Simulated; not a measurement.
# Bands of WSe₂ along high-symmetry lines

Two layers of WSe₂, with a = 3.211 Å in the plane. These bands were computed with LDA and spin–orbit coupling (a plane-wave cutoff of 420 eV and 12 × 12 × 1 k-points). Dots are the computed points. Zero is the top of the valence band.

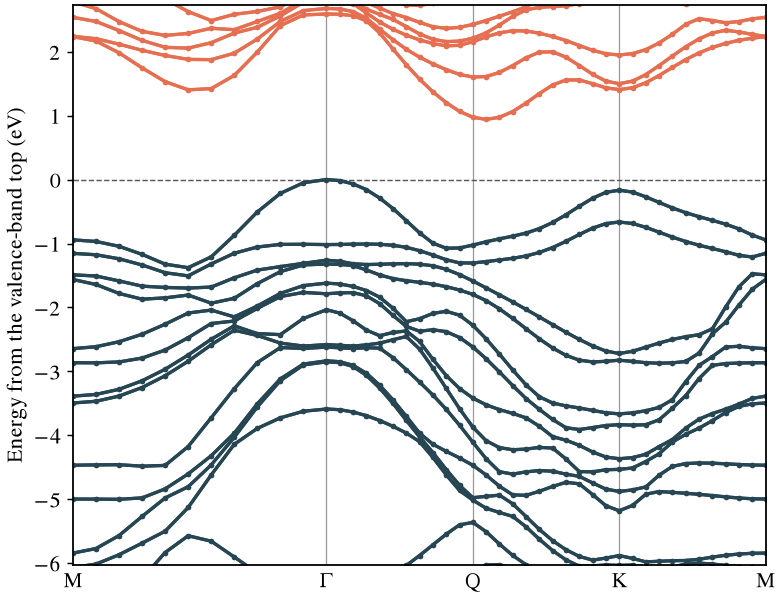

On the lines shown, the highest filled state is at Γ, the lowest empty one between Q and K (about 9 % of the way from Q). The gap between them is 0.94 eV and indirect; the smallest vertical gap is 1.57 eV, at K. Gaps from LDA tend to fall short of measured ones, often by a third or more.

| point | highest filled (eV) | lowest empty (eV) | difference (eV) |
| --- | --- | --- | --- |
| M | −0.94 | 2.23 | 3.18 |
| Γ | 0.00 | 2.59 | 2.59 |
| Q | −1.02 | 0.97 | 2.00 |
| K | −0.17 | 1.41 | 1.57 |

Run time: 3.3 min on 4 threads of Intel Xeon at 2.50GHz (Skylake/Cascade Lake), shared host (SCF and bands, LDA+D3(BJ), spin-orbit, WSe2, 6 atoms, k-mesh 12×12×1, cutoff 420 eV).
